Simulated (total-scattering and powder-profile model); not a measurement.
# What X-rays and neutrons weigh differently in KV₅Se₈

KV₅Se₈, monoclinic, space group C2/m (No. 12), a = 18.597 Å, b = 3.700 Å, c = 8.963 Å and β = 104.5° (computed by DFT). Both functions were computed from this structure, cut at Q = 30 Å⁻¹.

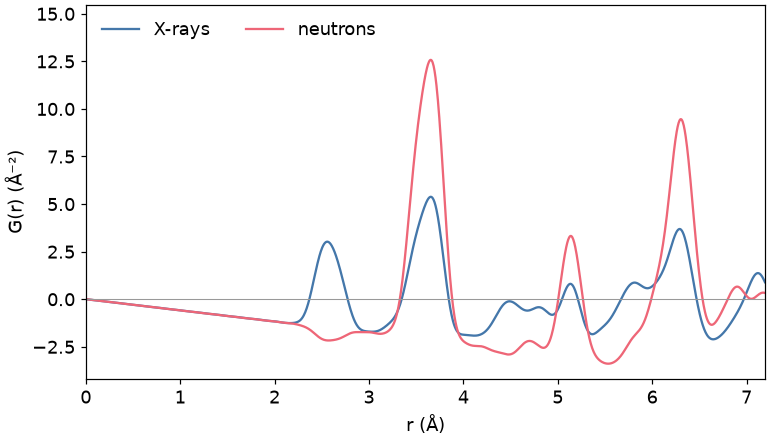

Every pair of atoms contributes at the same distance to both curves, but not with the same weight, since it counts by the product of what both atoms scatter. Se–Se pairs, nearest at 3.47 Å, have a weight of 1.37 with X-rays and 2.90 with neutrons (1 would be a pair of average scatterers). X-rays weigh atoms by their electrons (Se 34, V 23 and K 19), neutrons by nuclear scattering lengths (Se 8.0 fm, V −0.4 fm and K 3.7 fm). The structure is taken as given: this run doesn't tell whether it is the form that the compound takes at room conditions.
